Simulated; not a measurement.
# FeNi3: which magnetic order is lowest

Aim: find out whether FeNi3 carries moments, and which collinear order costs least.

Main program and level: unnamed code; PBEsol; plane-wave spin-polarised DFT, collinear, default PAW files, self-consistent single point.

## (1) Starting point

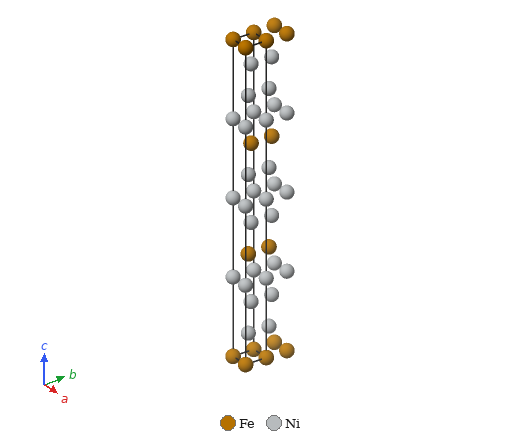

The starting structure, seen slightly off an axis (iron orange, nickel light grey). 1×2×1 cells are drawn. This picture shows the conventional cell, with its axes. Some periodic images of atoms are drawn too.

Coordinates:

```cif
data_structure
_symmetry_space_group_name_H-M 'P 1'
_symmetry_Int_Tables_number 1
_cell_length_a 8.2984
_cell_length_b 8.2984
_cell_length_c 8.2984
_cell_angle_alpha 17.318
_cell_angle_beta 17.318
_cell_angle_gamma 17.318
_cell_volume 44.19
loop_
_atom_site_label
_atom_site_type_symbol
_atom_site_fract_x
_atom_site_fract_y
_atom_site_fract_z
_atom_site_occupancy
Fe1 Fe 0.00000 0.00000 0.00000 1
Ni2 Ni 0.25031 0.25031 0.25031 1
Ni3 Ni 0.50000 0.50000 0.50000 1
Ni4 Ni 0.74969 0.74969 0.74969 1
```

## (2) Order 1, typed as ferro ++++

The first start has every moment pointing the same way.

Input file input.yaml:

```yaml
crystal:
  lattice:
    - [1.2493709703, 0.721324666, 8.1720750979]
    - [-1.2493709703, 0.721324666, 8.1720750979]
    - [0.0, -1.4426493321, 8.1720750979]
  atoms:
    - { symbol: Fe, position: [0.0, 0.0, 0.0], spin: 2.8 }
    - { symbol: Ni, position: [0.25031, 0.25031, 0.25031], spin: 1.0 }
    - { symbol: Ni, position: [0.5, 0.5, 0.5], spin: 1.0 }
    - { symbol: Ni, position: [0.74969, 0.74969, 0.74969], spin: 1.0 }
magnetization:
  spin_polarized: true
kpoints:
  mp_grid: { grid: [16, 16, 16] }
hamiltonian:
  xc: pbesol
scf:
  occupations: { method: fermi_dirac, width: 0.1 }
  lower_state_search: "off"
checkpoint:
  write: ground.run
  compress: false
  write_wavefunctions: false
  write_every: 100000
```

Started as:

```
> dft run input.yaml --threads 4 --pin off --max-ram 8192MiB --backend cpu --events-out ev --progress --plain --runs-dir out
```

Numbers of over 12 decimals in the logs are rounded to 6 here.

Log:

```text
basis.fft_grid_basis auto: the FFT boxes are laid along the combinations [[1, 0, -1], [0, 1, -1], [0, 0, 1]] of the cell's own vectors, 2.499, 2.499 and 8.298 Å long. The dense box has 18×18×60 points. Along the cell's own vectors, as sized, it would have 60×60×60, 11.11 times as many. Of the 12 symmetry operations that the crystal satisfies within crystal.symmetry.tolerance (time reversal apart; of a slab, those tha [...]
Engine: dft, x86_64-unknown-linux-gnu
Pseudopotentials: kind: paw
Pseudopotential: Fe, paw, valence charge 16, recommended cutoff 420 eV (normal), Fe.paw
Pseudopotential: Ni, paw, valence charge 18, recommended cutoff 420 eV (normal), Ni.paw
Functional definition: PBEsol
  exchange = pbesol_x
  correlation = pbesol_c
Crystal: 4 atoms, lattice volume = 44.188 Å³
Basis set: ecut = 420 eV, 831 PW (Γ), FFT grids on a1−a3, a2−a3, a3
Bands: 46, of which v1, the nominal top of the filled ones, is band 35 counted from 1 (34 counted from 0)
Symmetry: 12 space group operations
Space group: R-3m (ITA 166), of the structure as read, at distance tolerance 3.5e-5 Å
Magnetic group: BNS 166.97 (UNI 1327), of the structure as read, at distance tolerance 3.5e-5 Å
k-points: 417 of 4096
Non-local potential: Fe, projectors of the file, l = 0: 3, l = 1: 2, l = 2: 3, l = 3: 1
Non-local potential: Ni, projectors of the file, l = 0: 3, l = 1: 2, l = 2: 3, l = 3: 1
PAW form: soft (Blöchl's): semilocal exchange-correlation on the pseudo side does not see the compensation charge
PAW frozen core: Fe, regenerated for the run's functional, and the local potential with it (the file was generated under x = pbe(κ = 0.804, μ = 0.219515), c = pbe(β = 0.066725))
PAW frozen core: Ni, regenerated for the run's functional, and the local potential with it (the file was generated under x = pbe(κ = 0.804, μ = 0.219515), c = pbe(β = 0.066725))
PAW one-centre angular grid: Fe, 590 points (default); XC on 64 Gauss nodes
PAW one-centre angular grid: Ni, 590 points (default); XC on 64 Gauss nodes
Initial density: superposition of atomic densities (chi_scale 0.1, normalization cell)
Starting moments: Σ|m| = 5.8 μB on 4 of 4 sites
Initial wavefunctions: pseudopotential atomic-orbital guess
Functional: x = pbesol(κ = 0.804, μ = 0.123457), c = pbesol(β = 0.046)
iter 1 solved again at ethr=1.79e-3 eV; its pass at ethr=3.10e-3 eV (dr2=1.25e0 eV) is discarded
SCF iter   1: F=—  HF=-21863.691107 eV  |F-HF|=—  |Δ(HF+E_count)|=         —  Δρ=4.22e-2 (↑3.70e-2 ↓4.22e-2)  dr2=1.25e0  dr2_m=2.61e-1  M=4.532 μB ∫|m|=4.673 μB  β_m=0.30  ethr=1.79e-3  ⟨swp⟩=1.7  Hψ=165725  notcnv=0
preconditioner: auto → Kerker (q_TF=auto, 2.946 Å⁻¹)  [metal: Δε(μ)=0.003 eV  Ē_g=9.690 eV  σ=0.100 eV  W_gap=0.01  n_scr=12 (ndim 8)  ℏωp=34.4 eV  f_vac=0.000  D(μ)=5.08/eV (n_scr^D=64)]
spin=Collinear: Kerker preconditioning applied to the charge; magnetization (m = ρ↑ − ρ↓) channel mixes plain (no charge-response kernel on spin).
SCF iter   2: F=—  HF=-21863.789345 eV  |F-HF|=—  |Δ(HF+E_count)|=   9.82e-2  Δρ=3.40e-2 (↑1.93e-2 ↓3.40e-2)  dr2=2.24e0  dr2_m=8.60e-2  M=4.594 μB ∫|m|=4.791 μB  β_m=0.30  ethr=1.79e-3  ⟨swp⟩=2.2  Hψ=50128  notcnv=2  defer=2
SCF iter   3: F=—  HF=-21863.781619 eV  |F-HF|=—  |Δ(HF+E_count)|=   7.73e-3  Δρ=2.72e-2 (↑1.38e-2 ↓2.72e-2)  dr2=2.90e-1  dr2_m=8.82e-2  M=4.465 μB ∫|m|=4.699 μB  β_m=0.30  ethr=1.79e-3  ⟨swp⟩=2.0  Hψ=48961  notcnv=0  defer=1005
SCF iter   4: F=—  HF=-21863.787185 eV  |F-HF|=—  |Δ(HF+E_count)|=   5.57e-3  Δρ=1.18e-2 (↑7.59e-3 ↓1.18e-2)  dr2=8.16e-2  dr2_m=3.36e-2  M=4.462 μB ∫|m|=4.728 μB  β_m=0.30  ethr=4.14e-4  ⟨swp⟩=2.0  Hψ=45541  notcnv=0  defer=1607
SCF iter   5: F=—  HF=-21863.798434 eV  |F-HF|=—  |Δ(HF+E_count)|=   1.12e-2  Δρ=9.61e-3 (↑9.61e-3 ↓7.94e-3)  dr2=3.35e-2  dr2_m=2.45e-2  M=4.441 μB ∫|m|=4.730 μB  β_m=0.30  ethr=1.17e-4  ⟨swp⟩=2.2  Hψ=58814  notcnv=0  defer=1624
SCF iter   6: F=—  HF=-21863.807938 eV  |F-HF|=—  |Δ(HF+E_count)|=   9.50e-3  Δρ=8.27e-3 (↑8.27e-3 ↓4.57e-3)  dr2=3.23e-2  dr2_m=1.35e-2  M=4.425 μB ∫|m|=4.733 μB  β_m=0.30  ethr=4.79e-5  ⟨swp⟩=1.0  Hψ=37057  notcnv=0  defer=1624
SCF iter   7: F=—  HF=-21863.812739 eV  |F-HF|=—  |Δ(HF+E_count)|=   4.80e-3  Δρ=6.54e-3 (↑6.54e-3 ↓4.24e-3)  dr2=8.62e-3  dr2_m=1.07e-2  M=4.413 μB ∫|m|=4.734 μB  β_m=0.30  ethr=4.61e-5  ⟨swp⟩=1.0  Hψ=36819  notcnv=0  defer=1625
SCF iter   8: F=—  HF=-21863.815920 eV  |F-HF|=—  |Δ(HF+E_count)|=   3.18e-3  Δρ=5.11e-3 (↑5.11e-3 ↓3.64e-3)  dr2=1.65e-3  dr2_m=7.56e-3  M=4.403 μB ∫|m|=4.734 μB  β_m=0.30  ethr=1.23e-5  ⟨swp⟩=1.0  Hψ=36724  notcnv=0  defer=1625
SCF iter   9: F=—  HF=-21863.818033 eV  |F-HF|=—  |Δ(HF+E_count)|=   2.11e-3  Δρ=4.39e-3 (↑3.62e-3 ↓4.39e-3)  dr2=9.88e-4  dr2_m=6.46e-3  M=4.394 μB ∫|m|=4.732 μB  β_m=0.30  ethr=2.36e-6  ⟨swp⟩=1.7  Hψ=42742  notcnv=0  defer=1624
[...]
spin-set hold released at iteration 11 (site moments contracting): the magnetisation degrees of freedom join the quasi-Newton model from the next iteration; the mixer history was flushed
[...]
SCF iter  14: F=—  HF=-21863.821172 eV  |F-HF|=—  |Δ(HF+E_count)|=   1.18e-4  Δρ=2.92e-3 (↑1.64e-3 ↓2.92e-3)  dr2=6.16e-3  dr2_m=6.65e-4  M=4.375 μB ∫|m|=4.731 μB  β_m=0.42  ethr=1.10e-6  ⟨swp⟩=2.0  Hψ=57716  notcnv=0  defer=1629
SCF iter  15: F=—  HF=-21863.821077 eV  |F-HF|=—  |Δ(HF+E_count)|=   9.51e-5  Δρ=1.25e-3 (↑3.78e-4 ↓1.25e-3)  dr2=1.21e-3  dr2_m=1.39e-4  M=4.369 μB ∫|m|=4.732 μB  β_m=0.48  ethr=1.10e-6  ⟨swp⟩=2.0  Hψ=52894  notcnv=0  defer=1634
SCF iter  16: F=—  HF=-21863.821083 eV  |F-HF|=—  |Δ(HF+E_count)|=   5.37e-6  Δρ=5.74e-4 (↑1.24e-4 ↓5.74e-4)  dr2=2.79e-4  dr2_m=2.85e-5  M=4.371 μB ∫|m|=4.732 μB  β_m=0.60  ethr=1.10e-6  ⟨swp⟩=1.0  Hψ=37113  notcnv=0  defer=1635
SCF iter  17: F=—  HF=-21863.821075 eV  |F-HF|=—  |Δ(HF+E_count)|=   7.77e-6  Δρ=1.71e-4 (↑4.86e-5 ↓1.71e-4)  dr2=3.53e-5  dr2_m=2.64e-6  M=4.371 μB ∫|m|=4.731 μB  β_m=0.67  ethr=3.98e-7  ⟨swp⟩=1.0  Hψ=36553  notcnv=0  defer=1635
SCF iter  18: F=—  HF=-21863.821080 eV  |F-HF|=—  |Δ(HF+E_count)|=   5.17e-6  Δρ=1.68e-4 (↑6.32e-5 ↓1.68e-4)  dr2=3.64e-5  dr2_m=1.29e-6  M=4.371 μB ∫|m|=4.730 μB  β_m=0.49  ethr=5.04e-8  ⟨swp⟩=1.0  Hψ=37356  notcnv=0  defer=1638
SCF iter  19: F=—  HF=-21863.821079 eV  |F-HF|=—  |Δ(HF+E_count)|=   9.08e-7  Δρ=6.26e-5 (↑3.18e-5 ↓6.26e-5)  dr2=6.48e-6  dr2_m=2.60e-7  M=4.371 μB ∫|m|=4.730 μB  β_m=0.50  ethr=5.04e-8  ⟨swp⟩=1.0  Hψ=36562  notcnv=0  defer=1638
SCF iter  20: F=—  HF=-21863.821079 eV  |F-HF|=—  |Δ(HF+E_count)|=   8.84e-8  Δρ=3.12e-5 (↑8.38e-6 ↓3.12e-5)  dr2=7.87e-7  dr2_m=6.24e-8  M=4.371 μB ∫|m|=4.730 μB  β_m=0.62  ethr=9.26e-9  ⟨swp⟩=1.0  Hψ=36583  notcnv=0  defer=1638
SCF iter  21: F=—  HF=-21863.821079 eV  |F-HF|=—  |Δ(HF+E_count)|=   1.14e-8  Δρ=1.50e-5 (↑3.66e-6 ↓1.50e-5)  dr2=1.47e-7  dr2_m=1.49e-8  M=4.371 μB ∫|m|=4.730 μB  β_m=0.81  ethr=1.12e-9  ⟨swp⟩=1.0  Hψ=36553  notcnv=0  defer=1638
SCF iter  22: F=—  HF=-21863.821079 eV  |F-HF|=—  |Δ(HF+E_count)|=   1.70e-9  Δρ=8.61e-6 (↑3.75e-6 ↓8.61e-6)  dr2=1.13e-7  dr2_m=2.79e-9  M=4.371 μB ∫|m|=4.730 μB  β_m=0.57  ethr=1.43e-10  ⟨swp⟩=2.0  Hψ=67421  notcnv=0
SCF iter  23: F=-21863.821079 eV  HF=-21863.821079 eV  |F-HF|=3.58e-9  |Δ(HF+E_count)|=   3.02e-9  Δρ=2.12e-6 (↑8.82e-7 ↓2.12e-6)  dr2=3.83e-9  dr2_m=3.47e-10  M=4.371 μB ∫|m|=4.730 μB  ethr=1.43e-10  ⟨swp⟩=2.0  Hψ=65207  notcnv=0
SCF 1 converged in 23 iterations: F = -21863.821079 eV  dr2 = 3.83e-9
  greatest PAW one-centre occupation: 1.002 electrons in one spin orbital (limit 2), on the Fe atom at site 0 (counted from 0), in its partial waves of l = 1
SCF converged after 23 iterations
Magnetization: 4.3711 μB (37.1856 up, 32.8144 down)
Absolute magnetization: 4.7324 μB (∫|ρ↑−ρ↓|, with the PAW one-centre terms)
Spin contamination: 0.0767 ħ² per cell (⟨S²⟩ above its minimum at these occupations)
Per-site moments (μB) at R_I (Å): [(2.501601, 1.029117), (0.693301, 1.029117), (0.600261, 1.030731), (0.693301, 1.029117)]
Free energy (F): -21863.821079 eV
Harris-Foulkes:  -21863.821079 eV  (|F-HF|=3.58e-9)
Internal energy: -21863.658269 eV  (E = F + TS)
E sigma→0 (E₀):  -21863.739674 eV
Entropy (-TS):   -0.162810 eV (-40.702 meV/atom)
Fermi energy:    18.050959 eV
--- Per-component energies (eV) ---
  E_band       = -1074.731263
  E_kinetic    = 1197.068298
  E_local      = -12475.830780  (includes V_loc(G=0)·N_el)
  E_nonlocal   = 2129.561070
  E_hartree    = 5209.950237
  E_xc         = -370.083147
  E_vxc        = -478.791619  (∫ρ·V_xc dr)
  E_paw        = -6119.264077  (= ΣΔE_a)
  E_vpaw       = -1866.641108  (= ΣTr[D̂ρ^β])
  E_aug_tail   = 0.002054  (compensation charges beyond the density's cutoff)
  E_ewald      = -11435.832992
  E_core_change = 0.771068  (= ΣΔE_core)
  E_smearing   = -0.162810  (= −TS)
  E_closure    = 0.000000  (closes the sum)
  Σ components = -21863.821079   (vs F -21863.821079, Δ=0.00e0)
```

The job ended after 39 s (4 threads of Intel Xeon at 2.70GHz, shared host; peak memory 1.3 GiB).

Site moment by atom:

```
atom  site moment (μB)
 Fe1              2.50
 Ni2              0.69
 Ni3              0.60
 Ni4              0.69
```

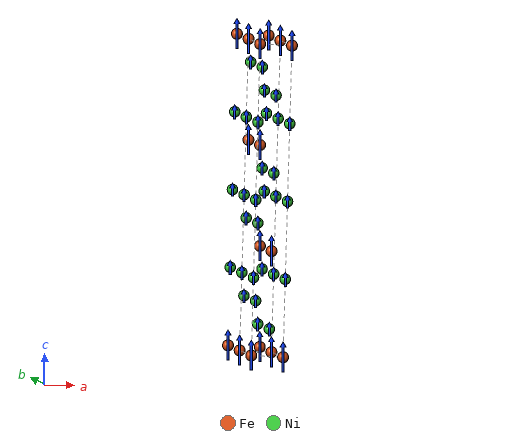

Site moment as arrows, the longest 2.50 μB. Up and down stand for the sign. Arrows give size and sign along the axis of quantisation, drawn up and down the page. Each arrow also spans its atom, so small moments look longer than they are. 1×2×1 conventional cells are drawn. Some periodic images of atoms are drawn too.

The run ends ferromagnetic, with moments up to 2.50 μB.

## (3) Run 2 (antiferro q=(0,0,1/2) +−+−+−+−)

Wavevectors q are in fractions of the reciprocal vectors of the first cell as typed.

Now an order with opposed moments, at the same cutoff and smearing.

This order needs a doubled cell of 8 atoms.

input.yaml, the sections that differ from step 2:

```yaml
crystal:
  lattice:
    - [1.2493709703, 0.721324666, 8.1720750979]
    - [-1.2493709703, 0.721324666, 8.1720750979]
    - [0.0, -2.8852986642, 16.3441501958]
  atoms:
    - { symbol: Fe, position: [0.0, 0.0, 0.0], spin: 2.8 }
    - { symbol: Fe, position: [0.0, 0.0, 0.5], spin: -2.8 }
    - { symbol: Ni, position: [0.25031, 0.25031, 0.125155], spin: 1.0 }
    - { symbol: Ni, position: [0.25031, 0.25031, 0.625155], spin: -1.0 }
    - { symbol: Ni, position: [0.5, 0.5, 0.25], spin: 1.0 }
    - { symbol: Ni, position: [0.5, 0.5, 0.75], spin: -1.0 }
    - { symbol: Ni, position: [0.74969, 0.74969, 0.374845], spin: 1.0 }
    - { symbol: Ni, position: [0.74969, 0.74969, 0.874845], spin: -1.0 }
kpoints:
  mp_grid: { grid: [16, 16, 8] }
output:
  write_density: true
  write_potential: true
  elf: true
  volumetric_format: npy
# magnetization, hamiltonian, scf, checkpoint: as in step 2
```

Log:

```text
[...]
Crystal: 8 atoms, lattice volume = 88.376 Å³
Basis set: ecut = 420 eV, 1703 PW (Γ), FFT grids on a1−a2, a2, −a1−a2+a3
Bands: 91, of which v1, the nominal top of the filled ones, is band 70 counted from 1 (69 counted from 0)
Symmetry: 2 space group operations
[...]
k-points: 554 of 2048 (time reversal used)
[...]
Starting moments: Σ|m| = 11.6 μB on 8 of 8 sites
Starting magnetic order: antiferromagnet; a translation exchanges its spin sublattices: spin-degenerate at every k-point
[...]
SCF iter   1: F=—  HF=-43727.123956 eV  |F-HF|=—  |Δ(HF+E_count)|=         —  Δρ=8.31e-2 (↑8.31e-2 ↓8.31e-2)  dr2=1.57e1  dr2_m=2.74e0  M=0.000 μB ∫|m|=7.852 μB  β_m=0.30  ethr=3.10e-3  ⟨swp⟩=4.3  Hψ=152947  notcnv=0  defer=2212
[...]
SCF iter  27: F=-43727.226503 eV  HF=-43727.226503 eV  |F-HF|=8.19e-8  |Δ(HF+E_count)|=   3.15e-9  Δρ=5.05e-6 (↑5.05e-6 ↓5.05e-6)  dr2=8.50e-8  dr2_m=2.06e-9  M=0.000 μB ∫|m|=5.231 μB  ethr=7.14e-11  ⟨swp⟩=6.9  Hψ=165998  notcnv=0
SCF 1 converged in 27 iterations: F = -43727.226503 eV  dr2 = 8.50e-8
[...]
SCF converged after 27 iterations
Magnetization: 0.0000 μB (70.0000 up, 70.0000 down)
Absolute magnetization: 5.2357 μB (∫|ρ↑−ρ↓|, with the PAW one-centre terms)
[...]
Per-site moments (μB) at R_I (Å): [(2.194148, 1.029117), (-2.194148, 1.029117), (0.150774, 1.029117), (-0.150774, 1.029117), (2.135765246332052e-5, 1.030731), (-2.135765246344404e-5, 1.030731), (-0.150744, 1.029117), (0.150744, 1.029117)]
Free energy (F): -43727.226503 eV
[...]
Internal energy: -43726.726330 eV  (E = F + TS)
E sigma→0 (E₀):  -43726.976417 eV
Entropy (-TS):   -0.500173 eV (-62.522 meV/atom)
Fermi energy:    18.003360 eV
[...]
--- Band table (eV; the first three rows and the last of 1108) ---
  k-point 0 ↑: bands = [... 66 lower, 17.6348, 17.6442, 17.6553, 17.7515, 17.9298, 17.9377, 18.0592, 18.3705, ... 17 higher]
  k-point 1 ↑: bands = [... 66 lower, 17.4453, 17.6185, 17.7478, 17.8526, 17.8910, 17.8954, 17.9920, 18.6382, ... 17 higher]
  k-point 2 ↑: bands = [... 66 lower, 17.5361, 17.5535, 17.6597, 17.7253, 17.7937, 17.7987, 17.8348, 18.0282, ... 17 higher]
  k-point 553 ↓: bands = [... 66 lower, 17.2485, 17.3074, 17.3248, 17.4100, 17.4506, 17.6679, 17.8495, 18.1059, ... 17 higher]
```

The job ended after 5.3 min (4 threads; peak memory 4.3 GiB).

Site moment by atom:

```
atom  site moment (μB)
 Fe1              2.19
 Fe2             -2.19
 Ni3              0.15
 Ni4             -0.15
 Ni5              0.00
 Ni6              0.00
 Ni7             -0.15
 Ni8              0.15
```

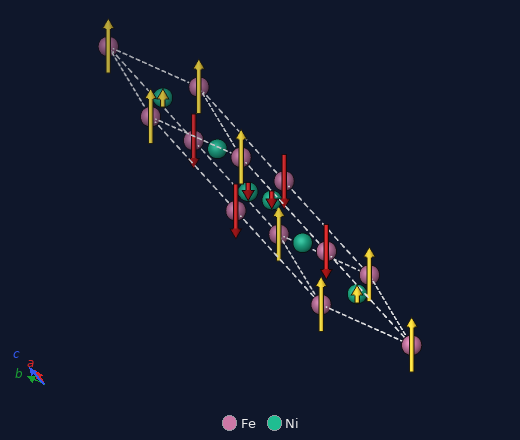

Site moment as arrows, the longest 2.19 μB. Up and down stand for the sign. Arrows give size and sign along the axis of quantisation, drawn up and down the page. Each arrow also spans its atom, so small moments look longer than they are. The two directions have two colours. Some periodic images of atoms are drawn too.

The run ends antiferromagnetic, with moments up to 2.19 μB; some typed moments turned over, 52.0 meV an atom above the first run in free energy.

## (4) Run 3 (antiferro q=(1/2,1/2,1/2) +−−++−+−)

A self-consistent run from these starting moments shows which magnetic state they lead to.

The cell is doubled to 8 atoms to hold this order.

This run holds the same structure in another cell (a 8.298 → 16.597 Å, b 8.298 → 16.408 Å, c 16.597 → 16.408 Å, α 17.3 → 8.7°, β 17.3 → 8.7°, γ 17.3 → 8.7°).

input.yaml, the sections that differ from step 3:

```yaml
crystal:
  lattice:
    - [2.4987419406, 1.442649332, 16.3441501958]
    - [0.0, 1.442649332, 16.3441501958]
    - [1.2493709703, -0.7213246661, 16.3441501958]
  atoms:
    - { symbol: Fe, position: [0.0, 0.0, 0.0], spin: 2.8 }
    - { symbol: Fe, position: [0.5, 0.0, 0.0], spin: -2.8 }
    - { symbol: Ni, position: [0.874845, 0.25031, 0.25031], spin: -1.0 }
    - { symbol: Ni, position: [0.374845, 0.25031, 0.25031], spin: 1.0 }
    - { symbol: Ni, position: [0.75, 0.5, 0.5], spin: 1.0 }
    - { symbol: Ni, position: [0.25, 0.5, 0.5], spin: -1.0 }
    - { symbol: Ni, position: [0.625155, 0.74969, 0.74969], spin: 1.0 }
    - { symbol: Ni, position: [0.125155, 0.74969, 0.74969], spin: -1.0 }
kpoints:
  mp_grid: { grid: [8, 16, 16] }
# magnetization, hamiltonian, scf, checkpoint: as in step 3
# output: removed
```

Log:

```text
[...]
Crystal: 8 atoms, lattice volume = 88.376 Å³
Basis set: ecut = 420 eV, 1693 PW (Γ), FFT grids on a1−a3, a2−a3, a3
Bands: 91, of which v1, the nominal top of the filled ones, is band 70 counted from 1 (69 counted from 0)
Symmetry: 6 space group operations
[...]
k-points: 213 of 2048 (time reversal used)
[...]
Per-site moments (μB) at R_I (Å): [(2.507425, 1.029117), (-2.507425, 1.029117), (-0.679152, 1.029117), (0.679152, 1.029117), (0.284801, 1.030731), (-0.284801, 1.030731), (0.626809, 1.029117), (-0.626809, 1.029117)]
Free energy (F): -43727.556580 eV
[...]
Internal energy: -43727.194407 eV  (E = F + TS)
E sigma→0 (E₀):  -43727.375493 eV
Entropy (-TS):   -0.362173 eV (-45.272 meV/atom)
Fermi energy:    18.010297 eV
[...]
[key lines of the parts left out:]
SCF converged after 29 iterations
Magnetization: 0.0000 μB (70.0000 up, 70.0000 down)
```

Elapsed: 2.2 min, on 4 threads; peak memory 1.9 GiB.

Site moment by atom:

```
atom  site moment (μB)
 Fe1              2.51
 Fe2             -2.51
 Ni3             -0.68
 Ni4              0.68
 Ni5              0.28
 Ni6             -0.28
 Ni7              0.63
 Ni8             -0.63
```

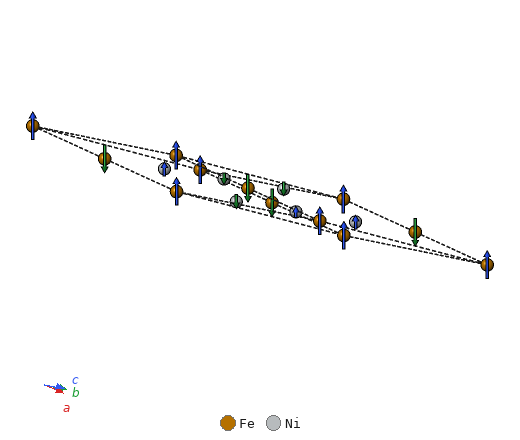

Site moment as arrows, the longest 2.51 μB. Up and down stand for the sign. Arrows give size and sign along the axis of quantisation, drawn up and down the page. Each arrow also spans its atom, so small moments look longer than they are. The two directions have two colours. Some periodic images of atoms are drawn too.

The run ends antiferromagnetic, with moments up to 2.51 μB, 10.7 meV an atom above the first run in free energy.

(Continued in part 2 of 2.)

[Logs and program files are shortened in this print: banners, set-up blocks, solver, clock and traceback lines can be left out without a mark of their own.]

[Logs are printed without paths, hosts, clocks, repeated set-up lines and the standing remarks that a program may print on its own settings, such as how far it seeks lower states.]

[Hosts, paths, dates, database ids (printed as entryN), source tags and the programs' standing remarks are cut or masked in the printed files.]

[Where a cell is said to come from a database of computed structures, the database is the Materials Project.]
